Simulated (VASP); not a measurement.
# Electron bands of BiTeI by LDA, PBE and r²SCAN

BiTeI (space group P3m1, No. 156), with a = 4.339 Å and c = 6.854 Å. The same cell and path were run with LDA, PBE and r²SCAN in VASP. Each set has its zero at its own valence-band top.

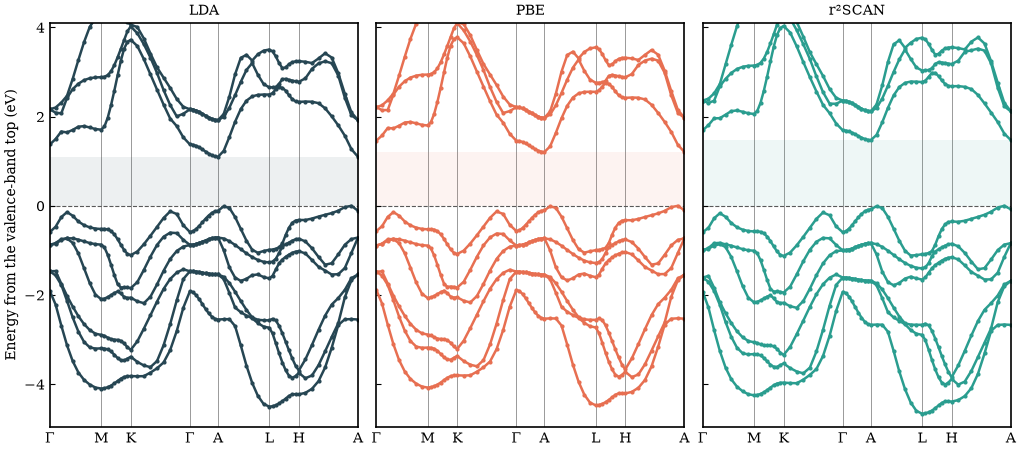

| functional | gap on the path (eV) | smallest vertical gap (eV) | valence top | conduction bottom |
| --- | --- | --- | --- | --- |
| LDA | 1.10 | 1.21 | between A and H (about 11 % of the way from A) | A |
| PBE | 1.21 | 1.31 | between A and H (about 11 % of the way from A) | A |
| r²SCAN | 1.47 | 1.55 | between A and H (about 11 % of the way from A) | A |

r²SCAN gives the widest gap on this path, 1.47 eV, and LDA the narrowest, 1.10 eV: 0.37 eV apart. Both band edges stay at the same points. The run leaves out spin–orbit coupling, which for Bi and I splits and shifts bands noticeably.

Unless a measurement is named, the values are calculated.

What the underlying runs cost (VASP, SCF and bands, BiTeI, 3 atoms, k-mesh 6×6×4, cutoff 350 eV), all on 4 MPI ranks of AMD EPYC 9R45 (Zen 5), shared host:

| level | wall time |
| --- | --- |
| LDA | 17 s |
| PBE | 18 s |
| r2SCAN | 69 s |
